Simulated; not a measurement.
# Molecular dynamics of C8H8O2 (part 1 of 2)

C8H8O2, computed with RKS PBE-d3bjatm/def2-SVP.

The geometry comes from this level: PBE0-D4/def2-TZVP. Figures and captions count atoms from 1; the log counts them from 0 in places.

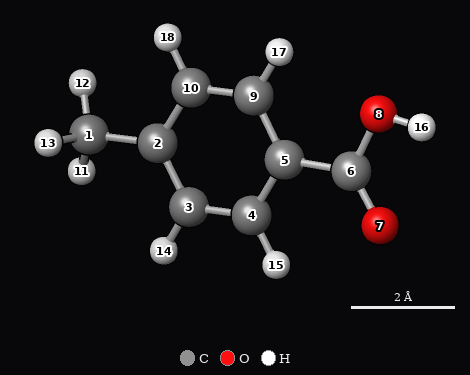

*The starting structure (ball-and-stick view, seen at a tilt; atoms are numbered from 1 in the order of the input).*

Bond lengths as drawn: C–C 1.38 to 1.50 Å, C–H 1.08 to 1.09 Å, C–O 1.20 to 1.35 Å and H–O 0.97 Å.

Results in brief:

| quantity | value |
| --- | --- |
| outcome | finished |
| mean temperature over the second half | 495 K |
| trajectory | 20 steps, 10 fs |
| ensemble | nvt_langevin |
| temperature in the input | 1000 K |
| time step | 0.5 fs |
| potential energy (last step) | −12496.3096 eV |
| mean-field energy (last step) | −12495.8127 eV |
| dispersion energy (last step) | −0.4970 eV |
| SCF solution under orbital rotations (last step) | stable |
| largest force (length of the vector) (last step) | 4.222 eV/Å |
| dipole moment (last step) | 2.20 D |
| hardware | 2 CPU threads, shared host |
| wall time | 28 s (CPU time 34 s) |
| peak memory | 0.86 GiB |

Remarks:

So short a trajectory is not equilibrated. The logged temperature at the start can lie below the typed one, since it is counted over all degrees of freedom. The temperature stays far from the 1000 K of the thermostat over the second half: the run isn't equilibrated.

Input file:
```yaml
crystal:
  periodic: [false, false, false]
  atoms:
    - {symbol: C, position_ang: [2.505518, -1.594050, -0.274959]}
    - {symbol: C, position_ang: [1.234482, -0.812121, -0.163334]}
    - {symbol: C, position_ang: [0.479032, -0.513191, -1.295902]}
    - {symbol: C, position_ang: [-0.679386, 0.233083, -1.200815]}
    - {symbol: C, position_ang: [-1.111463, 0.697674, 0.037365]}
    - {symbol: C, position_ang: [-2.357229, 1.488840, 0.089224]}
    - {symbol: O, position_ang: [-3.036292, 1.768817, -0.865418]}
    - {symbol: O, position_ang: [-2.681313, 1.885443, 1.334257]}
    - {symbol: C, position_ang: [-0.368857, 0.402787, 1.176456]}
    - {symbol: C, position_ang: [0.789793, -0.345203, 1.071133]}
    - {symbol: H, position_ang: [2.468562, -2.297354, -1.108600]}
    - {symbol: H, position_ang: [2.711746, -2.152779, 0.639418]}
    - {symbol: H, position_ang: [3.354803, -0.925665, -0.448873]}
    - {symbol: H, position_ang: [0.806485, -0.874970, -2.264905]}
    - {symbol: H, position_ang: [-1.270700, 0.466564, -2.077895]}
    - {symbol: H, position_ang: [-3.502111, 2.388530, 1.246794]}
    - {symbol: H, position_ang: [-0.704711, 0.758415, 2.141999]}
    - {symbol: H, position_ang: [1.361631, -0.574818, 1.964087]}
basis:
  gaussian: {orbitals: def2-SVP}
hamiltonian: {xc: {name: PBE}, dispersion: d3bjatm}
md: {timestep: 0.5 fs, n_steps: 20, ensemble: nvt_langevin, temperature: 1000, initial_velocities: maxwell_boltzmann, friction: 0.01, seed: 90}
```

Run as:
```bash
dft run in.yaml --threads 2 --pin off --events-out ev --progress --plain --max-ram 22528MiB --backend cuda --devices 0, --max-vram 18GiB
```

The program's output:
```
Functional definition: PBE
  name "PBE"
  cite "Perdew, Burke & Ernzerhof, Phys. Rev. Lett. 77, 3865 (1996) doi:10.1103/PhysRevLett.77.3865"
  parent pbe
  parameter kappa = 0.804
  parameter beta = 0.06672455060314922
  exchange = pbe_x(kappa = kappa, mu = beta*pi^2/3)
  correlation = pbe_c(beta = beta)
2014 factors; their error is unknown
mean field evaluation 1: about -12481.0256 eV, gradient 8.2e1 eV
mean field evaluation 2: about -12463.0640 eV, gradient 1.2e2 eV
mean field evaluation 4: about -12496.8901 eV, gradient 1.1e1 eV
mean field evaluation 8: about -12497.1411 eV, gradient 1.8e-1 eV
mean field evaluation 16: about -12497.0311 eV, gradient 9.9e-4 eV
mean field -12497.03114386 eV, -459.2574237450 hartree, gradient 3.0e-5 eV, S^2 0.000000; 0 other end points of the search recorded, 0 dependent functions left out
the calculation of the forces begins
reference -12497.03118144 eV, -459.2574251259 hartree; 36, 36 occupied and 144, 144 virtual orbitals, 2014 factors
md step     0: t =     0.00 fs  T =   944.4 K  F+E_penalty+E_count = -12497.53868053 eV  E_kin = 2.197420 eV  (33 SCF iters)
these checks for a lower state are left out or cut short: starts, cluster_reference, orbital_swaps, neighbouring_geometries, increment
2014 factors; their error is unknown
mean field -12496.93475043 eV, -459.2538813518 hartree, gradient 1.3e-5 eV, S^2 0.000000; 0 other end points of the search recorded, 0 dependent functions left out
[... from here on the field's lines of each further geometry are left out, up to the last ...]
md step     1: t =     0.50 fs  T =   876.4 K  F+E_penalty+E_count = -12497.44241063 eV  E_kin = 2.039119 eV  (34 SCF iters)
md step     2: t =     1.00 fs  T =   805.5 K  F+E_penalty+E_count = -12497.26732523 eV  E_kin = 1.874145 eV  (34 SCF iters)
md step     3: t =     1.50 fs  T =   732.4 K  F+E_penalty+E_count = -12497.07044258 eV  E_kin = 1.703967 eV  (34 SCF iters)
md step     4: t =     2.00 fs  T =   679.2 K  F+E_penalty+E_count = -12496.93006954 eV  E_kin = 1.580298 eV  (34 SCF iters)
md step     5: t =     2.50 fs  T =   666.6 K  F+E_penalty+E_count = -12496.88396709 eV  E_kin = 1.550893 eV  (34 SCF iters)
md step     6: t =     3.00 fs  T =   706.9 K  F+E_penalty+E_count = -12496.91334095 eV  E_kin = 1.644752 eV  (34 SCF iters)
md step     7: t =     3.50 fs  T =   727.1 K  F+E_penalty+E_count = -12496.95836875 eV  E_kin = 1.691626 eV  (34 SCF iters)
md step     8: t =     4.00 fs  T =   734.0 K  F+E_penalty+E_count = -12496.95837457 eV  E_kin = 1.707744 eV  (34 SCF iters)
md step     9: t =     4.50 fs  T =   679.0 K  F+E_penalty+E_count = -12496.89424268 eV  E_kin = 1.579870 eV  (35 SCF iters)
md step    10: t =     5.00 fs  T =   658.3 K  F+E_penalty+E_count = -12496.78557996 eV  E_kin = 1.531599 eV  (34 SCF iters)
md step    11: t =     5.50 fs  T =   597.8 K  F+E_penalty+E_count = -12496.65753437 eV  E_kin = 1.390800 eV  (34 SCF iters)
md step    12: t =     6.00 fs  T =   545.4 K  F+E_penalty+E_count = -12496.53031002 eV  E_kin = 1.268960 eV  (35 SCF iters)
md step    13: t =     6.50 fs  T =   532.5 K  F+E_penalty+E_count = -12496.41727057 eV  E_kin = 1.239029 eV  (35 SCF iters)
md step    14: t =     7.00 fs  T =   497.2 K  F+E_penalty+E_count = -12496.32484738 eV  E_kin = 1.156780 eV  (35 SCF iters)
md step    15: t =     7.50 fs  T =   443.2 K  F+E_penalty+E_count = -12496.25548500 eV  E_kin = 1.031139 eV  (35 SCF iters)
md step    16: t =     8.00 fs  T =   416.4 K  F+E_penalty+E_count = -12496.21026068 eV  E_kin = 0.968733 eV  (35 SCF iters)
md step    17: t =     8.50 fs  T =   431.8 K  F+E_penalty+E_count = -12496.18883778 eV  E_kin = 1.004565 eV  (35 SCF iters)
md step    18: t =     9.00 fs  T =   418.3 K  F+E_penalty+E_count = -12496.19530173 eV  E_kin = 0.973137 eV  (35 SCF iters)
md step    19: t =     9.50 fs  T =   442.9 K  F+E_penalty+E_count = -12496.23776214 eV  E_kin = 1.030540 eV  (36 SCF iters)
the calculation of the forces begins
reference -12495.81268098 eV, -459.2126460600 hartree; 36, 36 occupied and 144, 144 virtual orbitals, 2014 factors
2014 factors; their error is unknown
mean field evaluation 192: about -12493.2602 eV, gradient 3.7e1 eV
mean field -12495.81264216 eV, -459.2126446332 hartree, gradient 2.5e-5 eV, S^2 0.000000; 1 other end points of the search recorded, 0 dependent functions left out
the calculation of the forces begins
reference -12495.81268098 eV, -459.2126460600 hartree; 36, 36 occupied and 144, 144 virtual orbitals, 2014 factors
md step    20: t =    10.00 fs  T =   462.3 K  F+E_penalty+E_count = -12496.30960878 eV  E_kin = 1.075627 eV  (36 SCF iters)
```

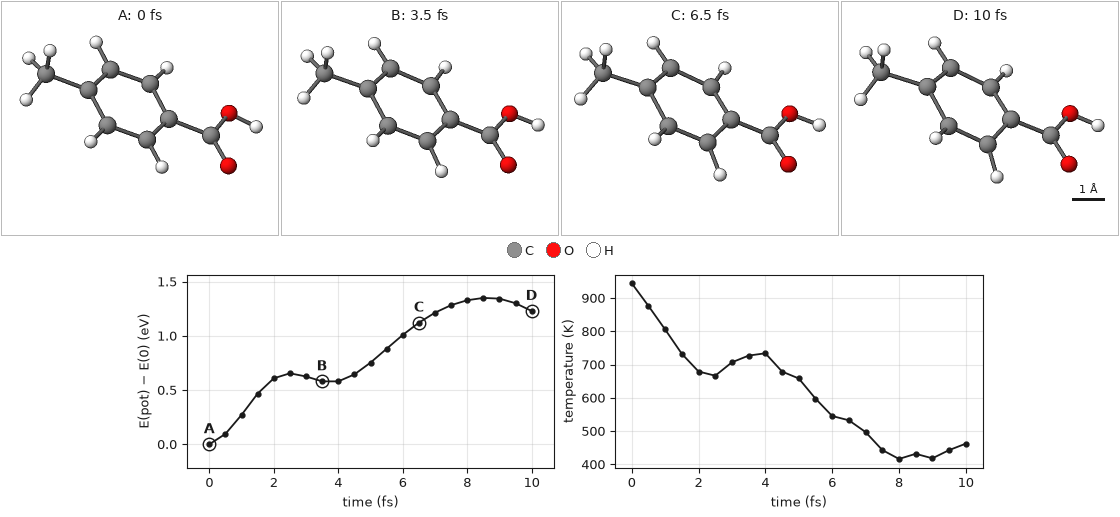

*Frames of the molecular dynamics (ball-and-stick, seen at a tilt) above the curves, on which the letters mark them.*

The trajectory kept here has 21 frames over 10 fs. The temperature starts at 944 K, ranges from 416 to 944 K and averages 495 K over the second half. The potential energy ends 1.229 eV above its first value. After an unweighted best fit of the last frame on the first, the root-mean-square displacement is 0.17 Å, and H15 has moved furthest (0.38 Å).

```
Total energy: -12496.30964760 eV, -459.2309092464 hartree
Atom 0 at     2.636257    -1.675693    -0.264304 Å, force     0.619645     2.233812    -0.725737 eV/Å
Atom 1 at     1.364314    -0.763845    -0.164278 Å, force    -1.738073     0.097314    -0.947895 eV/Å
Atom 2 at     0.439564    -0.479553    -1.323075 Å, force     1.404976     0.141975     1.126717 eV/Å
Atom 3 at    -0.808885     0.186130    -1.278378 Å, force     2.009896    -0.537707     1.218086 eV/Å
Atom 4 at    -1.108633     0.784035    -0.033759 Å, force    -1.216527    -1.745154     0.416276 eV/Å
Atom 5 at    -2.387465     1.447806     0.162663 Å, force     0.100754     1.381999    -1.132857 eV/Å
Atom 6 at    -3.026139     1.782128    -0.809398 Å, force    -1.471412     0.199193    -1.133709 eV/Å
Atom 7 at    -2.719284     1.882188     1.381956 Å, force     1.249715    -0.984321     1.379883 eV/Å
Atom 8 at    -0.430915     0.395561     1.088319 Å, force     4.066860    -0.600130     0.961738 eV/Å
Atom 9 at     0.856764    -0.289367     1.071494 Å, force    -1.017261    -0.784727    -0.202551 eV/Å
Atom 10 at     2.551433    -2.435725    -1.087625 Å, force    -0.117652     0.207582     0.582232 eV/Å
Atom 11 at     2.903289    -2.130304     0.738670 Å, force    -0.263586     0.252682    -0.808833 eV/Å
Atom 12 at     3.554402    -0.982126    -0.608516 Å, force    -1.507565    -1.262161     0.739355 eV/Å
Atom 13 at     0.851972    -0.639169    -2.309088 Å, force     0.109661    -0.921419    -0.768846 eV/Å
Atom 14 at    -1.551309     0.111534    -2.069270 Å, force     0.027843     0.567266    -0.579720 eV/Å
Atom 15 at    -3.479892     2.446140     1.266953 Å, force    -1.123916     0.678269    -0.265259 eV/Å
Atom 16 at    -0.718507     0.729845     2.061041 Å, force    -0.700621     0.442727     0.955445 eV/Å
Atom 17 at     1.337441    -0.643602     2.039757 Å, force    -0.432737     0.632799    -0.814326 eV/Å
Dipole moment:     0.327790    -0.203198     0.246971 e Å
```

Trajectory as extended XYZ (Å, eV, eV/Å), 12 of the 21 frames kept, from step=0 to step=20:
```
18
Properties=species:S:1:pos:R:3:forces:R:3 step=0 time_fs=0.0 energy=-12497.53868 temperature=944.4
C     2.5055   -1.5940   -0.2750   -0.2468   0.0952   0.0276
C     1.2345   -0.8121   -0.1633    0.4884  -0.3222  -0.0492
C     0.4790   -0.5132   -1.2959    0.0478  -0.0625  -0.2421
C    -0.6794    0.2331   -1.2008   -0.0845   0.0198  -0.2426
C    -1.1115    0.6977    0.0374   -0.3594   0.2385   0.0775
C    -2.3572    1.4888    0.0892    0.4217  -0.1845   0.5119
O    -3.0363    1.7688   -0.8654   -0.8124   0.3206  -1.2320
O    -2.6813    1.8854    1.3343    0.4760  -0.1768   0.7986
C    -0.3689    0.4028    1.1765   -0.0107   0.0508   0.2574
C     0.7898   -0.3452    1.0711    0.1015  -0.0239   0.2365
H     2.4686   -2.2974   -1.1086    0.0166  -0.3568  -0.4245
H     2.7117   -2.1528    0.6394    0.1393  -0.2840   0.4557
H     3.3548   -0.9257   -0.4489    0.4466   0.3187  -0.0897
H     0.8065   -0.8750   -2.2649    0.1792  -0.1970  -0.5241
H    -1.2707    0.4666   -2.0779   -0.3426   0.1414  -0.4674
H    -3.5021    2.3885    1.2468   -0.5714   0.3452  -0.0927
H    -0.7047    0.7584    2.1420   -0.2009   0.2032   0.5164
H     1.3616   -0.5748    1.9641    0.3115  -0.1257   0.4828
18
Properties=species:S:1:pos:R:3:forces:R:3 step=2 time_fs=1.0 energy=-12497.26733 temperature=805.5
C     2.5205   -1.6014   -0.2742   -2.8041  -0.6919   0.8382
C     1.2480   -0.8075   -0.1613    0.1786  -0.2712  -0.2629
C     0.4741   -0.5101   -1.2986    0.3670  -0.0833  -0.1077
C    -0.6906    0.2300   -1.2038    0.0474  -0.0759  -0.3719
C    -1.1192    0.7112    0.0267    0.0834  -0.3110   0.4588
C    -2.3541    1.4759    0.0993   -0.3054   0.4997   0.2405
O    -3.0300    1.7685   -0.8552   -0.8892   0.2609  -1.3764
O    -2.6878    1.8865    1.3342    1.0921  -0.5768   1.1885
C    -0.3846    0.4034    1.1612    1.0461  -0.2796   0.6925
C     0.8015   -0.3390    1.0754   -0.9455   0.2863  -0.8894
H     2.4917   -2.2906   -1.0810   -0.1612  -1.1232  -1.2749
H     2.7387   -2.1451    0.6266    0.1621  -0.5792   0.9997
H     3.3088   -0.9826   -0.4513    2.9907   2.3914  -0.6331
H     0.8148   -0.8458   -2.2793    0.0765  -0.2145  -0.3100
H    -1.3078    0.4396   -2.0685   -0.2657   0.1578  -0.5448
H    -3.4912    2.4016    1.2667   -0.9578   0.5576  -0.2842
H    -0.6854    0.7465    2.1434   -0.3819   0.2638   0.4317
H     1.3547   -0.5885    1.9490    0.6670  -0.2109   1.2053
18
Properties=species:S:1:pos:R:3:forces:R:3 step=4 time_fs=2.0 energy=-12496.93007 temperature=679.2
C     2.5340   -1.6088   -0.2730   -4.5016  -1.4000   1.2083
C     1.2618   -0.8025   -0.1589   -0.1403  -0.2135  -0.5037
C     0.4681   -0.5065   -1.3008    0.7328  -0.1240  -0.0677
C    -0.7034    0.2267   -1.2066    0.0657  -0.1584  -0.7621
C    -1.1253    0.7248    0.0159    0.5212  -0.8205   0.8696
C    -2.3501    1.4645    0.1097   -1.1915   1.2294  -0.1595
O    -3.0249    1.7687   -0.8469   -0.8437   0.1572  -1.3328
O    -2.6930    1.8871    1.3351    1.1801  -0.6462   1.4913
C    -0.3984    0.4042    1.1475    1.8651  -0.4510   1.3250
C     0.8122   -0.3323    1.0790   -1.6570   0.4578  -1.6595
H     2.5133   -2.2996   -1.0667   -0.2851  -1.3930  -1.5558
H     2.7685   -2.1403    0.6205    0.1601  -0.7266   1.3272
H     3.2931   -1.0158   -0.4584    4.6478   3.7350  -1.0785
H     0.8249   -0.8146   -2.2944   -0.0599  -0.2256  -0.0348
H    -1.3484    0.4086   -2.0670   -0.0352   0.1431  -0.3701
H    -3.4881    2.4206    1.2848   -0.8223   0.4414  -0.4238
H    -0.6741    0.7346    2.1509   -0.4595   0.2366   0.0934
H     1.3528   -0.6073    1.9400    0.8234  -0.2417   1.6335
```

Hardware used: one NVIDIA H100 GPU, with 2 threads of AMD EPYC 7R13. The machine and GPU were shared with other jobs. The program was a development build.
